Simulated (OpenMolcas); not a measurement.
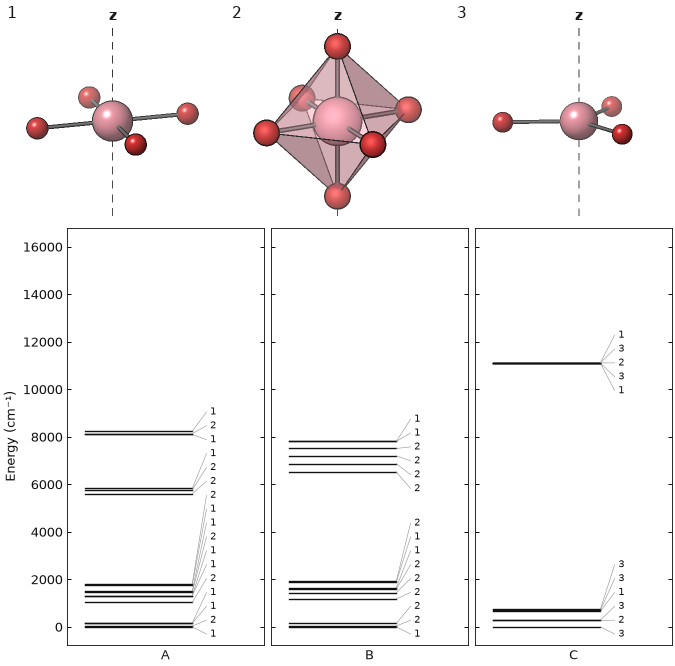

Co³⁺ (3d⁶) among point charges in three arrangements (top) and its lowest levels in each (bottom, numbers are degeneracies). Level of the calculation: state-averaged CASSCF, active space 6 electrons in the shell 3d, basis ANO-RCC-VDZP, DKH2 scalar Hamiltonian, spin-orbit coupling by RASSI with atomic mean-field integrals (OpenMolcas).

(1) 4 point charges of −1 e at 1.9 Å, arranged as: square (D4h)
(2) 6 point charges of −2 e at 1.59 Å, arranged as: octahedron (Oh)
(3) 3 point charges of −1.6 e at 1.99 Å, arranged as: trigonal planar (D3h)

**Match the level schemes to the arrangements.**

A is (1). The ground level is A₁, non-degenerate, 100 % from states of spin multiplicity 5. The next level lies at 37 cm⁻¹ (E). B is (3). The ground level is A₁, non-degenerate, 100 % from states of spin multiplicity 5. The next level lies at 36 cm⁻¹ (E). C is (2). The ground level is T₂, 3-fold degenerate, 100 % from states of spin multiplicity 5. The next level lies at 271 cm⁻¹ (E).

Caveat: point charges lack covalency, field too small at true ligand charges; small active space favours high spin, ground spin may be wrong.

Time and hardware: 3 timed runs behind this needed 22 to 26 s of wall time each, on one thread of Arm Neoverse V1. Launch command: `OMP_NUM_THREADS=1 MOLCAS_MEM=1689 MOLCAS_PROJECT=a pymolcas a.inp > a.log`. The hosts were shared with other jobs, which can slow a run.
